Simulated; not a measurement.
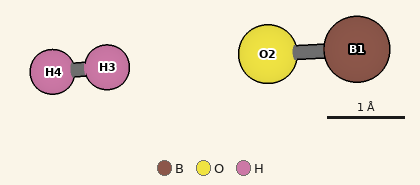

**Figure 1.** The structure as given in the input (ball-and-stick view, seen at a tilt; atoms are numbered from 1 in the order of the input). Bond lengths as drawn: B–O 1.23 Å and H–H 0.76 Å.

**Run report: BH2O (charge −1), single-point calculation**

The run: single-point calculation of BH2O, charge −1. Method and program: RKS wB97M-V/def2-TZVPPD.

The geometry comes from this level: PBE0-D4/def2-TZVPD.

Output:
```
Functional definition: wB97M-V
  name "wB97M-V"
  cite "Mardirossian & Head-Gordon, J. Chem. Phys. 144, 214110 (2016) doi:10.1063/1.4952647"
  cite "Becke, J. Chem. Phys. 107, 8554 (1997) doi:10.1063/1.475007"
  cite "Vydrov & Van Voorhis, J. Chem. Phys. 133, 244103 (2010) doi:10.1063/1.3521275"
  # Of w^i u^j: cxij and so on, Table III.
  parameter omega = 0.3/bohr
  parameter cx = 0.15
  parameter cx01 = 1.007
  parameter cx10 = 0.259
  parameter css00 = 0.443
  parameter css04 = -1.437
  parameter css10 = -4.535
  parameter css20 = -3.390
  parameter css43 = 4.278
  parameter cos00 = 1.000
  parameter cos10 = 1.358
  parameter cos20 = 2.924
  parameter cos21 = -8.812
  parameter cos60 = -1.390
  parameter cos61 = 9.142
  parameter b = 6.0
  parameter c = 0.01
  gx(w, u) = 1 - cx + cx01*u + cx10*w
  gss(w, u) = css00 + css04*u^4 + css10*w + css20*w^2 + css43*w^4*u^3
  gos(w, u) = cos00 + cos10*w + (cos20 + cos21*u)*w^2 + (cos60 + cos61*u)*w^6
  exchange = spin_sum(e_x_unif_sr(omega)*gx(b97_w, b97_u_x)) + cx*exact_x_sr(omega) + exact_x_lr(omega)
  correlation = spin_sum(e_c_pw_mod_same_spin*gss(b97_w, b97_u_same))
      + integral(e_c_pw_mod_opposite_spin*gos(b97_w_opposite, b97_u_opposite)) + vv10(b, c)
467 factors; their error is unknown
165 factors; integrals over basis functions are off by at most 3.3e-5 eV
mean field evaluation 1: about -2756.0985 eV, gradient 1.0e1 eV
mean field evaluation 2: about -2756.2789 eV, gradient 1.1e1 eV
mean field evaluation 4: about -2756.4785 eV, gradient 3.5e-1 eV
mean field evaluation 8: about -2756.4810 eV, gradient 2.5e-2 eV
mean field evaluation 16: about -2756.4827 eV, gradient 5.0e-5 eV
mean field -2756.48274970 eV, -101.2988726402 hartree, gradient 5.0e-5 eV, S^2 0.000000; 0 other end points of the search recorded, 0 dependent functions left out
reference -2756.48279794 eV, -101.2988744131 hartree; 8, 8 occupied and 103, 103 virtual orbitals, 467 factors
Total energy: -2756.48279794 eV, -101.2988744131 hartree
```

This output came from the following input.

Input:
```yaml
crystal:
  periodic: [false, false, false]
  atoms:
    - {symbol: B, position_ang: [1.274082, -1.173042, 1.523476]}
    - {symbol: O, position_ang: [0.622098, -0.524948, 0.700342]}
    - {symbol: H, position_ang: [-0.604739, 0.613927, -0.776223]}
    - {symbol: H, position_ang: [-1.021242, 0.999601, -1.276640]}
basis:
  gaussian: {orbitals: "def2-TZVPPD.json"}
total_charge: -1
hamiltonian: {xc: {name: wB97M-V}}
```

Command:
```bash
dft run in.yaml --threads 2 --pin off --events-out ev --progress --plain --max-ram 4352MiB
```

Key numbers:

| quantity | value |
| --- | --- |
| outcome | converged |
| total energy | −2756.4828 eV |
| SCF solution under orbital rotations | stable |
| hardware | 2 threads of Arm Neoverse V1, 23 GiB of memory available, shared host |
| wall time | 2 s (CPU time 3.9 s) |
| peak memory | 0.16 GiB |
